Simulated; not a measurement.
# KS3Br (model structure): optical spectrum from first principles, part 2 of 3

Wanted: where KS3Br (model structure) starts to absorb, how strongly, and its refractive index. The cell was made here by substitution or stacking, whether or not such a phase is known. It was built so: All I replaced by Br and O replaced by S in the R3m structure of KIO3.

DFT, PBE, plane-wave PAW, default files, scalar-relativistic, independent-particle optical response without local fields.

So far: The structure; Relaxation. The relaxed cell has a = 7.575, c = 10.147 Å (conventional setting).

## 3. Ground state and bands

First the ground state: is it a metal or has it a gap?

This step: DFT, PBE, plane-wave PAW, default files, scalar-relativistic, ground state.

Contents of input.yaml:

```yaml
crystal:
  lattice:
    - [3.7872630962, 2.1865773681, 3.3822926211]
    - [-3.7872630962, 2.1865773681, 3.3822926211]
    - [0.0, -4.3731547362, 3.3822926211]
  atoms:
    - { symbol: Br, position: [0.3700163366, 0.3700163366, 0.3700163366] }
    - { symbol: K, position: [0.0584057016, 0.0584057016, 0.0584057016] }
    - { symbol: S, position: [-0.0539270518, 0.6652025068, 0.6652025068] }
    - { symbol: S, position: [0.6652025068, 0.6652025068, -0.0539270518] }
    - { symbol: S, position: [0.6652025068, -0.0539270518, 0.6652025068] }
kpoints:
  mp_grid: { grid: [4, 4, 4] }
  band_path:
    path:
      - [[0.0, 0.0, 0.0], [0.5, 0.0, 0.0], [0.5, 0.4452891, -0.4452891]]
      - [[0.5547109, 0.5, 0.4452891], [0.5, 0.5, 0.5], [0.0, 0.0, 0.0], [0.47264455, 0.0, -0.47264455]]
      - [[0.52735545, 0.47264455, 0.0], [0.5, 0.5, 0.0], [0.52735545, 0.52735545, 0.4452891], [0.5, 0.5, 0.5]]
      - [[0.5, 0.0, 0.0], [0.5547109, 0.47264455, 0.47264455]]
    npoints: 7
scf:
  occupations: { method: fermi_dirac, width: 0.05 }
  n_extra_bands: 9
hamiltonian:
  xc: pbe
  pseudopotentials: { kind: paw }
output:
  forces: true
  stress: true
  populations: true
  write_bands: true
```

Run with:

```sh
> dft run input.yaml --threads 2 --pin off --max-ram 5120MiB --backend cpu --events-out ev --progress --plain --runs-dir out
```

Numbers of over 12 decimals in the logs are rounded to 6 here.

The program printed:

```text
[...]
Crystal: 5 atoms, lattice volume = 168.056 Å³
Basis set: ecut = 420 eV, 3299 PW (Γ), exchange–correlation on 80×80×80 points (8 copies of the dense FFT grid, shifted against one another)
Bands: 26, of which v1, the nominal top of the filled ones, is band 17 counted from 1 (16 counted from 0)
Symmetry: 6 space group operations
[...]
k-points: 13 of 64 (time reversal used)
[...]
SCF iter   1: F=—  HF=-7028.607082 eV  |F-HF|=—  |Δ(HF+E_count)|=         —  Δρ=4.52e-3  dr2=3.82e-2  ethr=1.77e-3  ⟨swp⟩=7.2  Hψ=1970  notcnv=0  defer=6
[...]
SCF iter   6: F=-7028.595540 eV  HF=-7028.595540 eV  |F-HF|=8.14e-8  |Δ(HF+E_count)|=   2.41e-6  Δρ=5.66e-6  dr2=5.68e-8  ethr=2.94e-10  ⟨swp⟩=9.9  Hψ=1888  notcnv=0
SCF 1 converged in 6 iterations: F = -7028.595540 eV  dr2 = 5.68e-8
[...]
NSCF: frozen V_eff on 67 k-points
SCF converged after 6 iterations
Free energy (F): -7028.595540 eV
[...]
Internal energy: -7028.595540 eV  (E = F + TS)
E sigma→0 (E₀):  -7028.595540 eV
Entropy (-TS):   -0.000000 eV (-0.000 meV/atom)
Fermi energy:    2.539827 eV
[...]
--- Forces (eV/Å), atoms counted from 1 ---
  atom   1  Br     0.00000000     0.00000000    -0.00010962
  atom   2  K      0.00000000    -0.00000000    -0.00056612
  atom   3  S     -0.00022566    -0.00013028     0.00020943
  atom   4  S      0.00000000     0.00026057     0.00020943
  atom   5  S      0.00022566    -0.00013028     0.00020943
  max |Σ_I F_I| component: 4.74e-5 eV/Å
--- Stress (GPa, compression-positive) ---
        0.009580      -0.000000      -0.000000
        0.000000       0.009580       0.000000
       -0.000000       0.000000       0.045630
  P = ⅓ Tr σ = 0.0216 GPa (0.216 kbar)
--- Band table (eV; the first three rows and the last of 13) ---
  k-point 0: bands = [... 13 lower, 0.8529, 0.9195, 1.2201, 1.2201, 3.3215, 4.7457, 4.7457, 5.8994, ... 5 higher]
  k-point 1: bands = [... 13 lower, 0.8217, 0.9330, 1.2559, 1.4388, 3.3257, 4.3576, 4.7808, 6.5571, ... 5 higher]
  k-point 2: bands = [... 13 lower, 0.7722, 0.9948, 1.2509, 1.6444, 3.3143, 4.1387, 4.8495, 7.0272, ... 5 higher]
  k-point 12: bands = [... 13 lower, 0.8575, 0.8575, 1.7945, 1.7945, 3.6271, 4.3450, 4.3450, 7.0651, ... 5 higher]
--- Löwdin populations: 5 sites ---
  site symbol       q [e]
     0     Br      7.5650
     1      K      8.2492
     2      S      5.9566
     3      S      5.9566
     4      S      5.9566
  spilling = 0.009291 (of n_electrons = 34.000000)
```

The job ended after 9.7 s (2 threads of Arm Neoverse V1, shared host; peak memory 0.42 GiB).

Read-outs, printed or worked out from the files:

```
free energy                  : -7028.5955 eV
Fermi energy                 : 2.540 eV
gap by band count            : 1.520 eV
electrons                    : 34
symmetry operations          : 6
pressure                     : 0.02160 GPa
volume                       : 168.1 Å³
gap on the path              : 1.520 eV
least direct gap on the path : 1.670 eV
```

There is a gap, 1.52 eV on the path, so no carriers' term is needed. The cell is left with a pressure of 0.0 GPa after its relaxation.

Electronic bands along the path, in eV, zero at the Fermi level; v1 is the highest filled band, c1 the lowest empty one:

```
    point     v4     v3     v2     v1    c1    c2    c3    c4
        Γ  -1.69  -1.62  -1.32  -1.32  0.78  2.21  2.21  3.36
        L  -1.77  -1.54  -1.29  -0.90  0.77  1.60  2.31  4.49
       B1  -1.70  -1.67  -0.76  -0.75  1.07  1.81  1.85  4.58
jump to B  -1.70  -1.67  -0.76  -0.75  1.07  1.81  1.85  4.58
        Z  -1.68  -1.68  -0.74  -0.74  1.09  1.80  1.80  4.53
        Γ  -1.69  -1.62  -1.32  -1.32  0.78  2.21  2.21  3.36
        X  -1.90  -1.54  -1.09  -0.81  0.94  2.01  2.30  4.82
jump to Q  -1.90  -1.54  -1.09  -0.81  0.94  2.01  2.30  4.82
        F  -1.91  -1.54  -1.09  -0.81  0.94  2.01  2.31  4.81
       P1  -1.70  -1.67  -0.75  -0.75  1.08  1.81  1.84  4.57
        Z  -1.68  -1.68  -0.74  -0.74  1.09  1.80  1.80  4.53
jump to L  -1.77  -1.54  -1.29  -0.90  0.77  1.60  2.31  4.49
        P  -1.70  -1.67  -0.75  -0.75  1.08  1.81  1.84  4.57
```

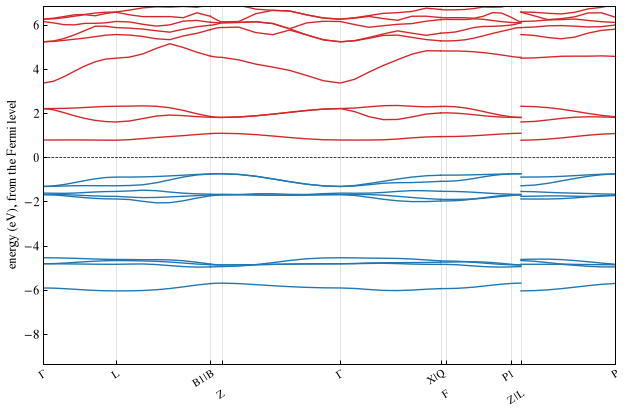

Electronic bands along the path; lines of filled and empty bands in two colours.

## 4. Spectrum

With the density converged, the vertical transitions are summed over the zone.

This step: DFT, PBE, plane-wave PAW, default files, scalar-relativistic, independent-particle optical response without local fields.

input.yaml, the sections that differ from step 3:

```yaml
kpoints:
  mp_grid: { grid: [4, 4, 4] }
scf:
  occupations: { method: fixed }
output:
  optics:
    e_range: [0, 30]
    de: 0.05
    sigma: 0.15
    nscf_kmesh: { grid: [6, 6, 6] }
    bands: auto
# crystal, hamiltonian: as in step 3
```

The program printed:

```text
[...]
Crystal: 5 atoms, lattice volume = 168.056 Å³
Basis set: ecut = 420 eV, 3299 PW (Γ)
Bands: 22, of which v1, the nominal top of the filled ones, is band 17 counted from 1 (16 counted from 0)
Symmetry: 6 space group operations
[...]
k-points: 13 of 64 (time reversal used)
[...]
SCF iter   1: F=—  HF=-7028.607757 eV  |F-HF|=—  |Δ(HF+E_count)|=         —  Δρ=4.52e-3  dr2=3.93e-2  ethr=1.77e-3  ⟨swp⟩=5.0  Hψ=1281  notcnv=0  defer=32
[...]
SCF iter  10: F=-7028.595770 eV  HF=-7028.595770 eV  |F-HF|=1.82e-12  |Δ(HF+E_count)|=  1.00e-11  Δρ=1.68e-8  dr2=7.82e-13  ethr=1.00e-12  ⟨swp⟩=11.2  Hψ=1360  notcnv=0
SCF 1 converged in 10 iterations: F = -7028.595770 eV  dr2 = 7.82e-13
[...]
output.optics: what the bands over the 89 summed would add to eps1, eps2 and the energy-loss function is held between a lower and an upper bound (8 Lanczos steps). eps1, eps2 and their loss function (loss_summed_bands) are given on every row as the summed bands alone make them. Along an axis, on a row where the two bounds hold the loss function to about 1 % of the greater of itself and 0.5 % of |1/eps|, its cell (loss_completed) is given, with the completed eps1 and eps2 that it is formed of (a cell that is left empty reads nan in the table and null in the record). The two bounds hold it so along every axis on 520 of the 562 rows up to 28.050 eV; [rest of the remark cut]
SCF converged after 10 iterations
Free energy (F): -7028.595770 eV
[...]
Internal energy: -7028.595770 eV  (E = F + TS)
E sigma→0 (E₀):  -7028.595770 eV
Fermi energy:    1.794546 eV
[...]
--- Band table (eV; the first three rows and the last of 13) ---
  k-point 0: bands = [... 13 lower, 0.8529, 0.9195, 1.2201, 1.2201, 3.3215, 4.7457, 4.7457, 5.8993, ... 1 higher]
  k-point 1: bands = [... 13 lower, 0.8217, 0.9330, 1.2559, 1.4388, 3.3257, 4.3576, 4.7808, 6.5571, ... 1 higher]
  k-point 2: bands = [... 13 lower, 0.7723, 0.9948, 1.2509, 1.6444, 3.3143, 4.1388, 4.8495, 7.0272, ... 1 higher]
  k-point 12: bands = [... 13 lower, 0.8576, 0.8576, 1.7945, 1.7945, 3.6271, 4.3450, 4.3450, 7.0650, ... 1 higher]
```

Elapsed: 96 s, on 2 threads; peak memory 1.2 GiB; 3.2 min of CPU time.

This step gave:

```
electronic dielectric constant ε∞, mean over x, y and z (by symmetry where fewer were run)                                                          : 4.739
absorption onset, first axis (α over 10⁴ cm⁻¹, or the direct gap if that lies higher)                                                               : 1.709 eV
main peak of Im epsilon, first axis                                                                                                                 : 5.620 eV
centre of weight of the strongest loss peak in the window                                                                                           : 22.23 eV
photocurrent from vertical transitions in a film 500 nm thick on a perfect mirror (two passes), AM1.5G, no front reflection, all carriers collected : 21.92 mA/cm²
least direct gap on the mesh                                                                                                                        : 1.670 eV
bands summed                                                                                                                                        : 89
spectra valid up to                                                                                                                                 : 28.10 eV
program's estimate of the k-sum error in Im epsilon                                                                                                 : 0.06 %
electrons in the f-sum                                                                                                                              : 28.32
```

The Im ε has structure finer than the step of the table below, so its rows give means over 1 eV, whole bins alone (the curve runs from 0 to 25.9 eV). Peaks (eV: height): E ∥ x or y 3.5: 10.3, 5.6: 11.6, 6.7: 6.01, 7.8: 7.92, 9.3: 3.15; E ∥ z 3.5: 1.00, 7.2: 5.81, 9.2: 3.25, 10.7: 3.79, 21.3: 1.16.

Im ε against photon energy; means over each step:

```
photon energy (eV)  E ∥ x or y   E ∥ z
                 1      5.0e-4  2.5e-4
                 2        1.02   0.107
                 3        5.70   0.571
                 4        5.21   0.577
                 5        1.15   0.112
                 6        4.78    1.15
                 7        4.66    3.84
                 8        5.09    3.23
                 9        2.40    2.62
                10        1.99    2.33
                11        1.72    3.13
                12        1.11    2.24
                13        1.22    1.87
                14       0.778    1.75
                15       0.537    1.21
                16       0.463   0.598
                17       0.352   0.454
                18       0.374   0.420
                19       0.478   0.496
                20       0.884   0.710
                21       0.848   0.917
                22       0.444   0.589
                23       0.296   0.436
                24       0.264   0.265
                25       0.192   0.158
```

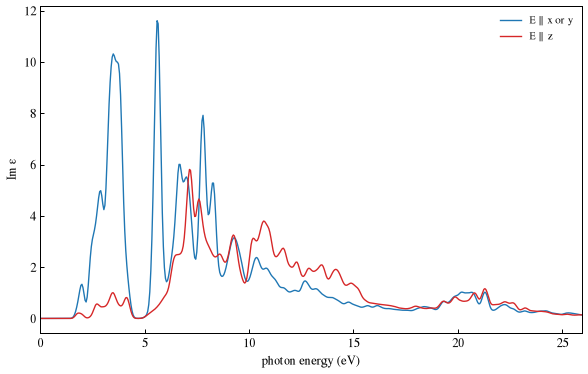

Im ε, plotted against photon energy.

Table of Re ε by photon energy:

| photon energy (eV) | E ∥ x or y | E ∥ z |
| --- | --- | --- |
| 0 | 5.59 | 3.03 |
| 2 | 7.18 | 3.15 |
| 4 | -3.23 | 3.20 |
| 6 | 0.437 | 4.88 |
| 8 | -1.41 | 1.21 |
| 10 | 0.0327 | 2.78 |
| 12 | -0.0655 | 0.167 |
| 14 | -0.0926 | 0.213 |
| 16 | 0.335 | -0.0465 |
| 18 | 0.705 | 0.475 |
| 20 | 0.820 | 0.569 |
| 22 | 0.383 | 0.340 |
| 24 | 0.427 | 0.308 |

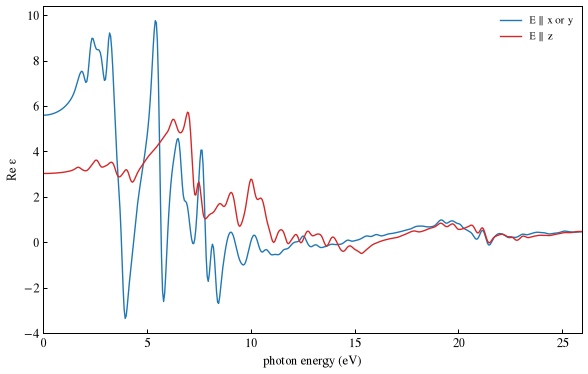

Re ε, plotted against photon energy.

Values under 1 per cm are given as 1. Absorption coefficient against photon energy:

| photon energy (eV) | E ∥ x or y (1/cm) | E ∥ z (1/cm) |
| --- | --- | --- |
| 0 | 1 | 1 |
| 2 | 50175 | 9485 |
| 4 | 8.5e5 | 70876 |
| 6 | 4.7e5 | 1.2e5 |
| 8 | 1.4e6 | 8.1e5 |
| 10 | 8.7e5 | 6.3e5 |
| 12 | 9.0e5 | 1.2e6 |
| 14 | 9.6e5 | 1.3e6 |
| 16 | 5.5e5 | 9.1e5 |
| 18 | 3.9e5 | 5.7e5 |
| 20 | 9.1e5 | 8.9e5 |
| 22 | 7.3e5 | 8.9e5 |
| 24 | 5.0e5 | 5.6e5 |

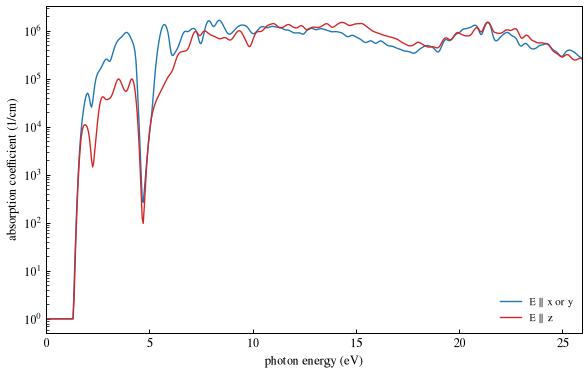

Absorption coefficient against photon energy.

The reflectivity at normal incidence has structure finer than the step of the table below, so its rows give means over 2 eV, whole bins alone (the curve runs from 0 to 25.9 eV). Peaks (eV: height): E ∥ x or y 4.0: 50.5, 5.8: 45.8, 7.2: 29.8, 7.9: 40.8, 8.5: 50.7, 9.7: 34.2, 11.3: 28.7; E ∥ z 7.2: 26.4, 7.7: 23.8, 11.1: 24.3, 11.8: 22.4, 13.7: 21.5, 14.4: 25.3, 15.4: 31.9.

Reflectivity at normal incidence against photon energy; means over each step:

```csv
photon energy (eV),E ∥ x or y (%),E ∥ z (%)
2,22.4,8.40
4,28.1,8.24
6,25.4,15.0
8,30.7,18.0
10,24.9,15.7
12,21.3,18.6
14,20.0,19.8
16,9.44,21.3
18,2.61,5.20
20,5.82,4.44
22,11.2,11.2
24,5.55,8.59
```

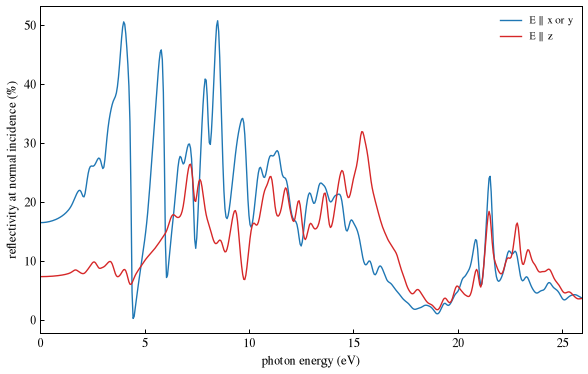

Reflectivity at normal incidence against photon energy.

The loss function −Im 1/ε at q → 0 has structure finer than the step of the table below, so its rows give means over 2 eV, whole bins alone (the curve runs from 0 to 25.9 eV). Peaks (eV: height): E ∥ x or y 4.3: 1.91, 6.0: 0.593, 15.2: 1.98, 20.9: 1.45, 21.6: 2.74, 22.8: 2.14; E ∥ z 17.1: 1.82, 21.6: 1.71, 22.9: 2.38, 23.4: 2.14.

Table of loss function −Im 1/ε at q → 0 by energy loss; means over each step:

```csv
energy loss (eV),E ∥ x or y,E ∥ z
2,0.0203,0.0148
4,0.184,0.0457
6,0.136,0.0444
8,0.258,0.236
10,0.450,0.263
12,0.775,0.452
14,1.28,0.590
16,1.57,1.46
18,0.714,1.10
20,0.696,0.719
22,1.61,1.39
24,1.12,1.59
```

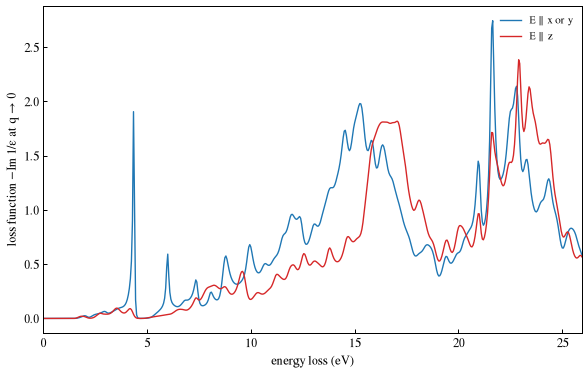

Loss function −Im 1/ε at q → 0, plotted against energy loss.

At chosen wavelengths:

```csv
wavelength (nm),n xy,k xy,R (%) xy,1/α xy,n z,k z,R (%) z,1/α z
1064,2.47,0.000,17.9,over 1 mm,1.76,0.000,7.6,over 1 mm
633,2.72,0.238,21.7,212 nm,1.78,0.052,7.9,968 nm
450,2.98,0.737,27.2,49 nm,1.84,0.151,9.0,238 nm
405,2.88,0.743,26.2,43 nm,1.85,0.125,9.0,258 nm
308,0.99,1.996,50.3,12 nm,1.79,0.189,8.5,129 nm
248,2.15,0.013,13.4,1.5 µm,1.92,0.015,10.0,1.3 µm
193,2.24,0.770,19.2,20 nm,2.32,0.512,17.7,30 nm
```

Rows near the edge hang on the gap, which this functional as a rule makes too small, and phonon-assisted absorption is left out.

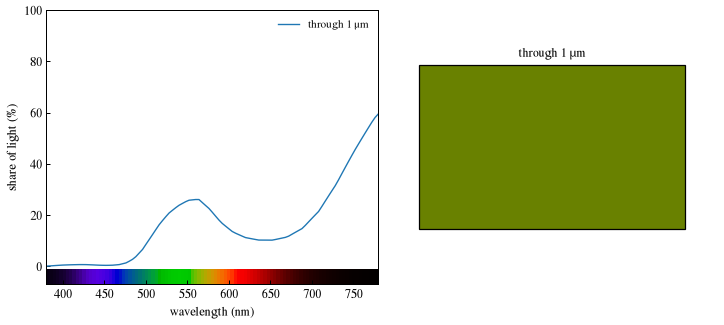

Light through 1 µm across the visible range, with the colour that it makes of daylight (sRGB).

Through 1 µm of it, D65 light comes out yellow-green (x = 0.399, y = 0.551; 19 % transmitted). A larger true gap would move the edge to shorter wavelengths and change the colour.

At 1064 nm the birefringence n(z) − n(x) is -0.703: the crystal is uniaxial negative at this level.

The f-sum over the summed bands holds 28.3 of the cell's 34 electrons outside the frozen cores, 12 of which lie in bands more than 12 eV below the Fermi level, whose transitions come at higher energies. Up to 26 eV the strength has a mean oscillator energy of 7.0 eV, close to the main peak.

(Part 2 of 3 ends here.)

[Logs are printed without paths, hosts, clocks, repeated set-up lines and the standing remarks that a program may print on its own settings, such as how far it seeks lower states.]

[Hosts, paths, dates, database ids (printed as entryN), source tags and the programs' standing remarks are cut or masked in the printed files.]
